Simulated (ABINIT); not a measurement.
MgS (F-43m), treated twice.

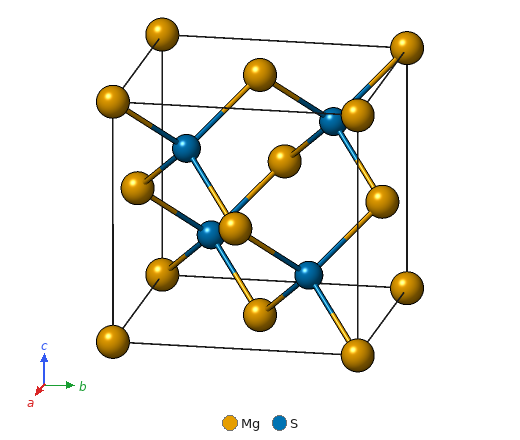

The structure (magnesium orange, sulfur blue). Bonds to atoms that aren't drawn are left out. Some periodic images of atoms are drawn too.

```
Mg S
1.0
     0.00000    2.83312    2.83312
     2.83312    0.00000    2.83312
     2.83312    2.83312    0.00000
Mg S
1 1
Direct
  0.00000 0.00000 0.00000
  0.75000 0.75000 0.75000
```

The cell and positions are those that the Materials Project relaxed with its own functionals (PBE, PBE+U or r2SCAN), kept fixed. This is not the form that MgS usually takes at ambient conditions.

The first (ABINIT, G0W0 on LDA, norm-conserving files, 4×4×4 mesh, 38 bands, screening to 106.1 eV, Godby-Needs plasmon pole) moved the gap on the mesh from 3.17 eV to 4.92 eV.

**Question.** What gap does the second give (ABINIT, evGW0 on LDA, norm-conserving files, 4×4×4 mesh, 38 bands, screening to 106.1 eV, Godby-Needs plasmon pole, carried to self-consistency)?

5.20 eV, that is +0.28 eV from the first. Updating the levels in G widens the gap a little.

The 4×4×4 mesh is coarse for this cell, which bears on the long-range parts of exchange and screening.

Measured cost of this study's runs, whether or not they are used above (ABINIT, LDA, MgS, 2 atoms, cutoff 38 Ha), all on 4 MPI ranks of Arm Neoverse N1, shared host:

| run | k-mesh | bands | screening cutoff | frequencies | runs | wall time |
| --- | --- | --- | --- | --- | --- | --- |
| SCF | 6×6×6 | – | – | – | 1 | 14 s |
| states at fixed density | 4×4×4 | 42 | – | – | 1 | 12 s |
| screening | 4×4×4 | 38 | 3.9 Ha | plasmon pole | 1 | 12 s |
| G0W0 self-energy | 4×4×4 | 38 | 3.9 Ha | plasmon pole | 1 | 4.2 s |
| evGW0 self-energy, one cycle | 4×4×4 | 38 | 3.9 Ha | plasmon pole | 4 | 61 s each |

Each time is that of one step. Some steps read the files of earlier runs, which need not all be listed here.

[Paths, hosts, dates, memory and timing lines, banners, echoed tables and standing remarks are left out of the program output.]

[Logs are printed without paths, hosts, clocks, repeated set-up lines and the standing remarks that a program may print on its own settings, such as how far it seeks lower states.]

[Runs of the session that timed out or met a known fault of the program may be left out.]

[Hosts, paths, dates, database ids (printed as entryN), source tags and the programs' standing remarks are cut or masked in the printed files.]

[G0W0 gaps are taken among the corrected bands and points alone; a level outside them can change the order at an edge.]

[Where the unnamed code stands beside ABINIT at settings called matched, ABINIT's density can come from a denser mesh and the files from another edition; pairs whose starting gaps differed by over 0.03 eV were left out, so agreement reads better than it is.]
